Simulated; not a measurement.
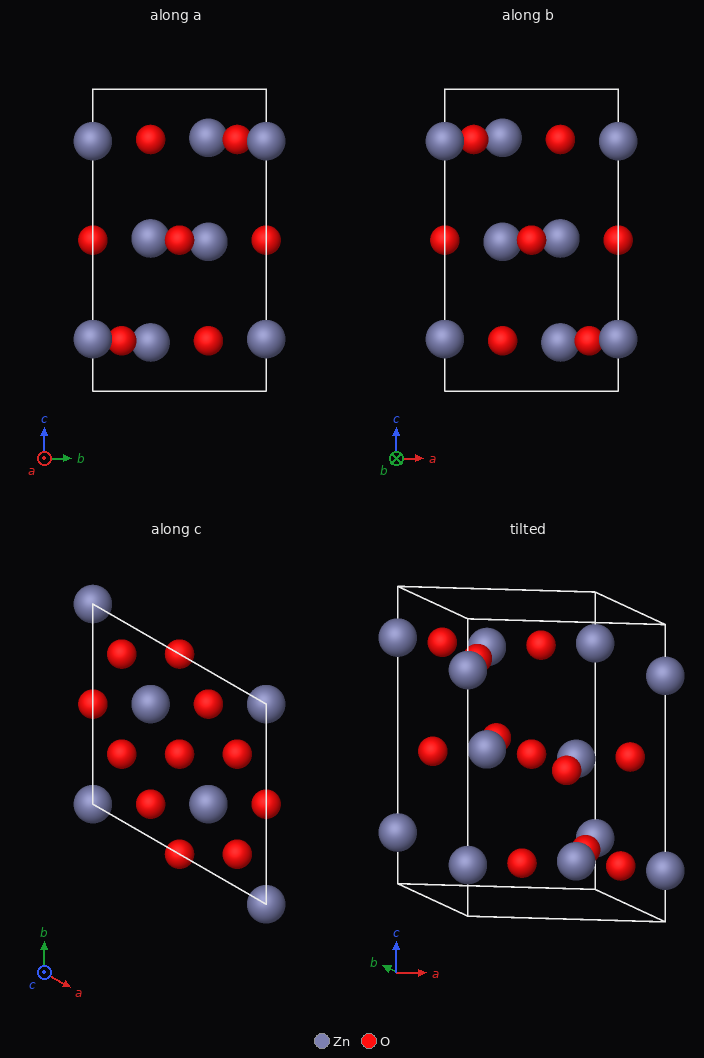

Spheres-only representation of a periodic structure, projected along the a axis, along the b axis, along the c axis and slightly off an axis. The wireframe shows the conventional unit cell.

Lattice parameters: a = 6.307 Å, b = 6.307 Å, c = 9.514 Å, α = 90.00°, β = 90.00°, γ = 120.00°.

Turn the picture into a table of Wyckoff sites, with free fractional coordinates to two decimals.

Space group R-3m:H (No. 166).
```
atom  site       x       y       z
  Zn    6c  0.3333  0.6667    0.49
   O    9d  0.8333  0.1667  0.1667
```

Provenance: a structure type filled with these elements by a generator (whether the compound takes this form wasn't checked). Earlier steps of the study may have refined or changed the cell and positions. It was set up as input for a calculation with the program.

Timing: the PBE cell relaxation behind this (5 atoms in its input) was stopped at its time limit after 24 min of wall time on one thread of Arm Neoverse V1, with a peak memory of 1 GiB. The host was shared with other jobs. The program was a development build.
